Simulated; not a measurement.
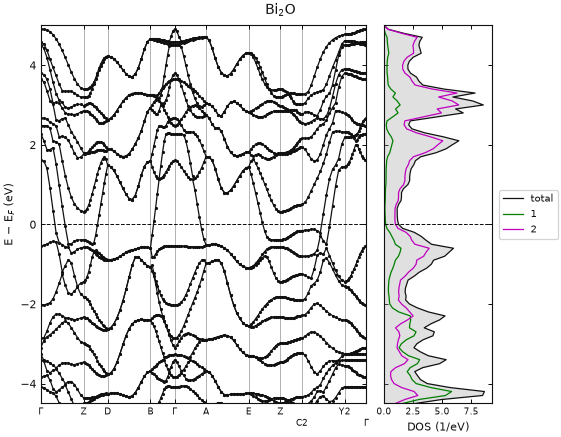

Band structure and density of states. Energies are counted from the Fermi level. The path runs straight from each named point to the next. The partial curves are projected on Löwdin-orthogonalised atomic shells.

Structure: Bi$_{2}$O, space group Pc (No. 7), 6 atoms in the cell.

Method: DFT PBE, scalar-relativistic, plane waves, PAW, no spin polarisation, 6×12×6 k mesh, Gaussian smearing of 0.1 eV.

**The numbered curves are projections. Which is which? The candidates: Bi 6p, O 2p.**

1 is O 2p; 2 is Bi 6p.

**Does this material conduct, going by its bands?**

A metal: 2 bands cross the Fermi level along this path.

The structure is an invented one, so it need not be a known or stable phase. Spin-orbit coupling is left out, which matters for Bi.

Timing: the PBE single point behind this (6 atoms in its input) took 7.6 min of wall time on one thread of Intel Xeon at 2.7 GHz, with a peak memory of 1.5 GiB. The host was shared, and the program was a development build.
